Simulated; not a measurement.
# AlBH7NSi: single points with varied inputs, part 2 of 2

Gaussian basis; the settings change from run to run. The steps go on from the part before.

## (7) wB97/6-31G*

Options: atoms shaken by 0.15 Å.

File in.yaml:

```yaml
crystal:
  periodic: [false, false, false]
  atoms:
    - {symbol: B, position_ang: [-1.741721, 1.681998, 0.845371]}
    - {symbol: Al, position_ang: [-0.204749, 0.301973, 0.456842]}
    - {symbol: N, position_ang: [0.571150, -0.603854, 1.727921]}
    - {symbol: Si, position_ang: [0.550535, -0.818477, -1.697362]}
    - {symbol: H, position_ang: [-2.803807, 1.368333, 0.409104]}
    - {symbol: H, position_ang: [-1.263383, 2.690438, 0.497409]}
    - {symbol: H, position_ang: [1.409512, -1.157880, 1.969829]}
    - {symbol: H, position_ang: [0.624435, -0.273615, 3.125330]}
    - {symbol: H, position_ang: [1.304266, 0.504601, -2.764317]}
    - {symbol: H, position_ang: [-0.583307, -1.560674, -2.658605]}
    - {symbol: H, position_ang: [1.756614, -1.922736, -1.529357]}
basis:
  gaussian: {orbitals: "6-31G*"}
hamiltonian: {xc: {name: wB97}}
```

The run is started by

```sh
> dft run in.yaml --threads 2 --pin off --events-out ev --progress --plain --max-ram 4352MiB
```

Log (excerpt; [...] marks lines left out):

```text
Functional definition: wB97
  name "wB97"
  cite "Chai & Head-Gordon, J. Chem. Phys. 128, 084106 (2008) doi:10.1063/1.2834918"
  cite "Becke, J. Chem. Phys. 107, 8554 (1997) doi:10.1063/1.475007"
[...]
  # The coefficients of nought are those of the uniform gas.
[...]
      + integral(e_c_pw_opposite_spin*poly(b97_u_opposite, 1, cos1, cos2, cos3, cos4))
1047 factors; their error is unknown
359 factors; integrals over basis functions are off by at most 2.1e-5 eV
[...]
mean field -16748.19826501 eV, -615.4849339025 hartree, gradient 3.6e-5 eV, S^2 0.000000; 0 other end points of the search recorded, 0 dependent functions left out
reference -16748.19825286 eV, -615.4849334561 hartree; 23, 23 occupied and 59, 59 virtual orbitals, 1047 factors
Total energy: -16748.19825286 eV, -615.4849334561 hartree
```

Run time: 4.3 s. Hardware: 2 threads of Arm Neoverse V1, shared host.

## (8) wB97M-V/cc-pVTZ-DK

Options: unrestricted orbitals, a point charge of 1.00 e beside it.

File in.yaml:

```yaml
crystal:
  periodic: [false, false, false]
  atoms:
    - {symbol: B, position_ang: [-1.581857, 1.632321, 0.525461]}
    - {symbol: Al, position_ang: [-0.089031, 0.126476, 0.393655]}
    - {symbol: N, position_ang: [0.698792, -0.523229, 1.843688]}
    - {symbol: Si, position_ang: [0.673282, -0.837913, -1.741268]}
    - {symbol: H, position_ang: [-2.752298, 1.381718, 0.612612]}
    - {symbol: H, position_ang: [-1.329390, 2.803905, 0.461209]}
    - {symbol: H, position_ang: [1.411151, -1.235667, 1.826463]}
    - {symbol: H, position_ang: [0.510597, -0.246418, 2.793721]}
    - {symbol: H, position_ang: [1.229927, 0.204288, -2.654395]}
    - {symbol: H, position_ang: [-0.443482, -1.493830, -2.484534]}
    - {symbol: H, position_ang: [1.737810, -1.868550, -1.556012]}
basis:
  gaussian: {orbitals: cc-pVTZ-DK, point_charges: [{charge: 1.00, position_ang: [5.109, -0.483, 0.206]}]}
magnetization: {spin_polarized: true, initial_magnetization: 0}
hamiltonian: {xc: {name: wB97M-V}}
output: {forces: true}
```

Same command.

Log (excerpt; [...] marks lines left out):

```text
Functional definition: wB97M-V
  name "wB97M-V"
  cite "Mardirossian & Head-Gordon, J. Chem. Phys. 144, 214110 (2016) doi:10.1063/1.4952647"
  cite "Becke, J. Chem. Phys. 107, 8554 (1997) doi:10.1063/1.475007"
  cite "Vydrov & Van Voorhis, J. Chem. Phys. 133, 244103 (2010) doi:10.1063/1.3521275"
  # Of w^i u^j: cxij and so on, Table III.
[...]
  gx(w, u) = 1 - cx + cx01*u + cx10*w
  gss(w, u) = css00 + css04*u^4 + css10*w + css20*w^2 + css43*w^4*u^3
  gos(w, u) = cos00 + cos10*w + (cos20 + cos21*u)*w^2 + (cos60 + cos61*u)*w^6
[...]
      + integral(e_c_pw_mod_opposite_spin*gos(b97_w_opposite, b97_u_opposite)) + vv10(b, c)
1366 factors; their error is unknown
328 factors; integrals over basis functions are off by at most 1.5e-5 eV
[...]
Atom 1 at    -0.089031     0.126476     0.393655 Å, force    -0.427784     0.189028    -0.193604 eV/Å
Atom 2 at     0.698792    -0.523229     1.843688 Å, force     0.463012     0.013539     0.025387 eV/Å
Atom 3 at     0.673282    -0.837913    -1.741268 Å, force    -0.217031     0.048104    -0.093391 eV/Å
Atom 4 at    -2.752298     1.381718     0.612612 Å, force     0.266493     0.002506    -0.000925 eV/Å
Atom 5 at    -1.329390     2.803905     0.461209 Å, force    -0.003906    -0.230189     0.030363 eV/Å
Atom 6 at     1.411151    -1.235667     1.826463 Å, force    -0.166439    -0.118443     0.115092 eV/Å
Atom 7 at     0.510597    -0.246418     2.793721 Å, force    -0.025772    -0.038101     0.029615 eV/Å
Atom 8 at     1.229927     0.204288    -2.654395 Å, force     0.052228    -0.097493     0.084570 eV/Å
Atom 9 at    -0.443482    -1.493830    -2.484534 Å, force     0.192521     0.056028     0.125653 eV/Å
Atom 10 at     1.737810    -1.868550    -1.556012 Å, force     0.109662     0.017673    -0.014415 eV/Å
Dipole moment:    -0.350741     0.068381     0.343622 e Å
```

Run time: 36 s. Hardware: 2 threads of Arm Neoverse V1, shared host; peak memory 1 GiB.

Largest force 0.506 eV/Å, dipole 2.38 D, ⟨S²⟩ 0.000.

## (9) r2SCAN50/STO-3G

Options: density fitting with cc-pVTZ-jkfit, finite nuclei, D3(BJ) with three-body dispersion.

in.yaml, as its differences from that of step 8:

```diff
@@ -15,5 +15,3 @@
 basis:
-  gaussian: {orbitals: cc-pVTZ-DK, point_charges: [{charge: 1.00, position_ang: [5.109, -0.483, 0.206]}]}
-magnetization: {spin_polarized: true, initial_magnetization: 0}
-hamiltonian: {xc: {name: wB97M-V}}
-output: {forces: true}
+  gaussian: {orbitals: STO-3G, fitting: {mean_field: cc-pVTZ-jkfit}, nuclear_model: gaussian}
+hamiltonian: {xc: {name: r2SCAN50}, dispersion: d3bjatm}
```

Launched as before.

Log (excerpt; [...] marks lines left out):

```text
Functional definition: r2SCAN50
  name "r2SCAN50"
  cite "Bursch, Neugebauer, Ehlert & Grimme, J. Chem. Phys. 156, 134105 (2022) doi:10.1063/5.0086040"
  cite "Furness, Kaplan, Ning, Perdew & Sun, J. Phys. Chem. Lett. 11, 8208 (2020) doi:10.1021/acs.jpclett.0c02405"
  cite "Furness, Kaplan, Ning, Perdew & Sun, J. Phys. Chem. Lett. 11, 9248 (2020) doi:10.1021/acs.jpclett.0c03077"
  parent r2scan
[...]
610 factors; integrals over basis functions are off by at most 8.5e-4 eV
[...]
mean field -16552.91891653 eV, -608.3085502111 hartree, gradient 4.0e-5 eV, S^2 0.000000; 0 other end points of the search recorded, 0 dependent functions left out
reference -16552.91892111 eV, -608.3085503794 hartree; 23, 23 occupied and 12, 12 virtual orbitals, 610 factors
Total energy: -16552.99879442 eV, -608.3114856695 hartree
```

Wall time 1.6 s (2 threads of Arm Neoverse V1, shared host).

## (10) wB97M-V/aug-pcseg-2

Set apart from the defaults: atoms shaken by 0.03 Å.

File in.yaml:

```yaml
crystal:
  periodic: [false, false, false]
  atoms:
    - {symbol: B, position_ang: [-1.630507, 1.677891, 0.559009]}
    - {symbol: Al, position_ang: [-0.102127, 0.052779, 0.363040]}
    - {symbol: N, position_ang: [0.630461, -0.501136, 1.815347]}
    - {symbol: Si, position_ang: [0.716740, -0.872761, -1.746565]}
    - {symbol: H, position_ang: [-2.723701, 1.357376, 0.618201]}
    - {symbol: H, position_ang: [-1.288855, 2.789487, 0.450590]}
    - {symbol: H, position_ang: [1.363961, -1.277227, 1.853115]}
    - {symbol: H, position_ang: [0.511832, -0.240780, 2.816417]}
    - {symbol: H, position_ang: [1.298619, 0.167146, -2.633090]}
    - {symbol: H, position_ang: [-0.378580, -1.511352, -2.489924]}
    - {symbol: H, position_ang: [1.732015, -1.914823, -1.556284]}
basis:
  gaussian: {orbitals: aug-pcseg-2}
hamiltonian: {xc: {name: wB97M-V}}
output: {forces: true}
```

Same command.

Log (excerpt; [...] marks lines left out):

```text
Functional definition: wB97M-V
  name "wB97M-V"
  cite "Mardirossian & Head-Gordon, J. Chem. Phys. 144, 214110 (2016) doi:10.1063/1.4952647"
  cite "Becke, J. Chem. Phys. 107, 8554 (1997) doi:10.1063/1.475007"
  cite "Vydrov & Van Voorhis, J. Chem. Phys. 133, 244103 (2010) doi:10.1063/1.3521275"
  # Of w^i u^j: cxij and so on, Table III.
[...]
  gx(w, u) = 1 - cx + cx01*u + cx10*w
  gss(w, u) = css00 + css04*u^4 + css10*w + css20*w^2 + css43*w^4*u^3
  gos(w, u) = cos00 + cos10*w + (cos20 + cos21*u)*w^2 + (cos60 + cos61*u)*w^6
[...]
      + integral(e_c_pw_mod_opposite_spin*gos(b97_w_opposite, b97_u_opposite)) + vv10(b, c)
1469 factors; their error is unknown
699 factors; integrals over basis functions are off by at most 2.3e-5 eV
[...]
Atom 1 at    -0.102127     0.052779     0.363040 Å, force    -1.261994     1.469836    -0.895646 eV/Å
Atom 2 at     0.630461    -0.501136     1.815347 Å, force     2.381140    -2.167666     2.931798 eV/Å
Atom 3 at     0.716740    -0.872761    -1.746565 Å, force    -0.059784     0.180535     0.091389 eV/Å
Atom 4 at    -2.723701     1.357376     0.618201 Å, force    -1.368269     0.003858     0.216954 eV/Å
Atom 5 at    -1.288855     2.789487     0.450590 Å, force    -0.120746     0.608077     0.118707 eV/Å
Atom 6 at     1.363961    -1.277227     1.853115 Å, force    -1.468141     1.549958    -0.339440 eV/Å
Atom 7 at     0.511832    -0.240780     2.816417 Å, force    -0.154930    -0.068158    -1.437658 eV/Å
Atom 8 at     1.298619     0.167146    -2.633090 Å, force    -0.016469    -0.008924     0.026804 eV/Å
Atom 9 at    -0.378580    -1.511352    -2.489924 Å, force    -0.214088    -0.076019    -0.184686 eV/Å
Atom 10 at     1.732015    -1.914823    -1.556284 Å, force     0.264132    -0.188276     0.052663 eV/Å
Dipole moment:     0.029547    -0.035877     0.352395 e Å
```

It took 57 s on 2 threads of Arm Neoverse V1, shared host; peak memory 1.3 GiB.

Largest force 4.355 eV/Å, dipole 1.71 D.

## (11) The runs in one table

```
                level  charge  multiplicity               geometry  functions  energy (eV)     time
CAM-B3LYP/aug-pcseg-2       1             2                relaxed        353   -16746.315  3.1 min
    SVWN5/aug-cc-pVDZ       0             1  relaxed, point charge        163   -16672.773    2.2 s
   B2PLYP/aug-cc-pVDZ      -1             2                relaxed        163   -16746.014     84 s
         CCSD/cc-pVDZ       0             3                 shaken         99   -16717.458     65 s
     PBE/x2c-TZVPPall       0             1                relaxed        244   -16774.201    4.8 s
          wB97/6-31G*       0             1                 shaken         82   -16748.198    4.3 s
   wB97M-V/cc-pVTZ-DK       0             1  relaxed, point charge        226   -16782.581     36 s
      r2SCAN50/STO-3G       0             1                relaxed         35   -16552.999    1.6 s
  wB97M-V/aug-pcseg-2       0             1                 shaken        353   -16753.063     57 s
```

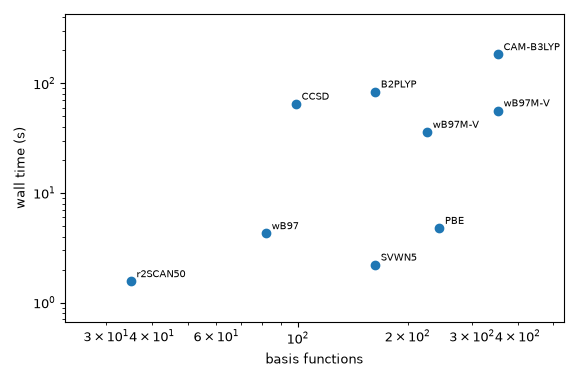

Wall time against the number of basis functions (shared host).

## (12) Results

The summary covers parts 1 to 2.

| quantity | value |
| --- | --- |
| runs | 9 |
| quickest | r2SCAN50/STO-3G, 1.6 s |
| slowest | CAM-B3LYP/aug-pcseg-2, 3.1 min |
| spread of total energies, same state and geometry | 221.2 eV |

In words: CAM-B3LYP/aug-pcseg-2 took 118 times as long as r2SCAN50/STO-3G. The jobs differ in tasks and options as well as level. Total energies at one charge and spin differ by 221 eV between levels, so only differences within one level mean anything. Some of these runs are scalar-relativistic and others not, which shifts the totals of all-electron atoms past neon by several eV an atom and more; core potentials, where a basis has them, take the core out of the total altogether. At the PBE0-D4/def2-TZVP geometry and in the same state, the sound runs without point charges leave forces up to 0.35 eV/Å (PBE/x2c-TZVPPall), against 4.4 eV/Å where the atoms were moved.
